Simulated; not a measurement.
# The crystal structure of SeF₄

SeF₄, orthorhombic, space group P2₁2₁2₁ (No. 19), a = 5.082 Å, b = 5.546 Å and c = 11.410 Å. This is the relaxed structure, by r²SCAN.

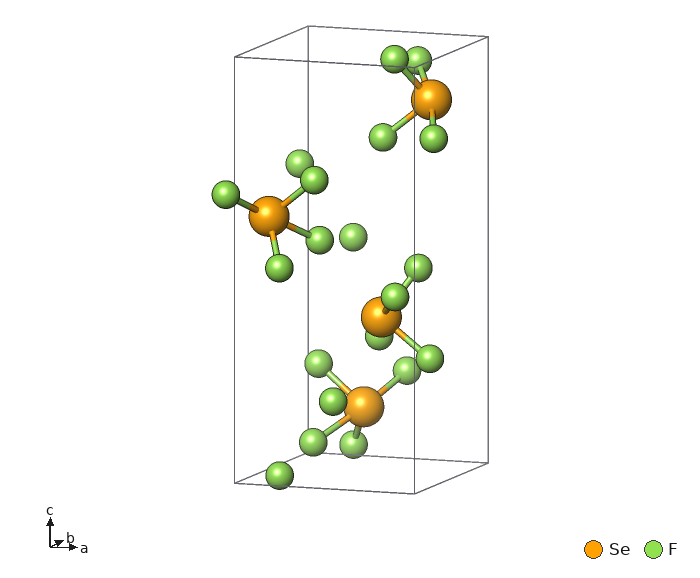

Thin lines mark the conventional cell. Atoms beyond the cell are drawn where they complete the neighbours of those inside.

Around each Se lie four F, two at 1.70 Å and two at 1.84 Å. Each F is bound to one Se. The bonds drawn end within small groups of atoms, which aren't bound to one another.

The conventional cell holds 4 formula units in 321.5 Å³, which makes a density of 3.20 g/cm³. The run says nothing on whether this crystal structure is the stable one.

Cost of the run (cell relaxation, r2SCAN, SeF4, 20 atoms, k-mesh 6×5×3, cutoff 500 eV): 8.7 min of wall time on 4 threads of Arm Neoverse V1, shared host.
